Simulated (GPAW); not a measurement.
# Bands of BP along high-symmetry lines

BP (space group P6₃mc, No. 186); a = 3.188 Å and c = 5.290 Å. The plot shows bands calculated in GPAW with the LDA functional (a plane-wave cutoff of 600 eV). Dots are the computed points. Zero is the top of the valence band.

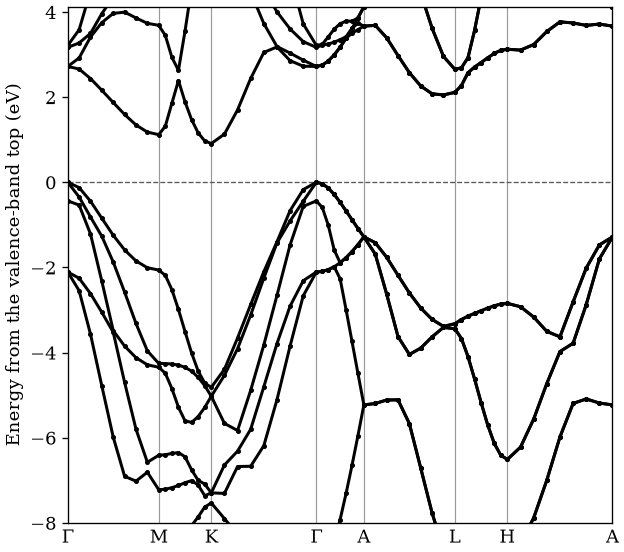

On the lines shown, the highest filled state is at Γ, the lowest empty one at K. The gap between them is 0.91 eV and indirect; the smallest vertical gap is 2.72 eV, at Γ. Gaps from LDA tend to fall short of measured ones, often by a third or more. BP normally takes another structure (F4̄3m).

Measured cost of this study's runs, whether or not they are used above (GPAW, LDA, BP, 4 atoms, cutoff 600 eV), all on 4 MPI ranks of Arm Neoverse V1, shared host:

| run | k-mesh | wall time |
| --- | --- | --- |
| SCF | 9×9×4 | 7.1 s |
| bands | – | 9.8 s |

Each time is that of one step. Some steps read the files of earlier runs, which need not all be listed here.
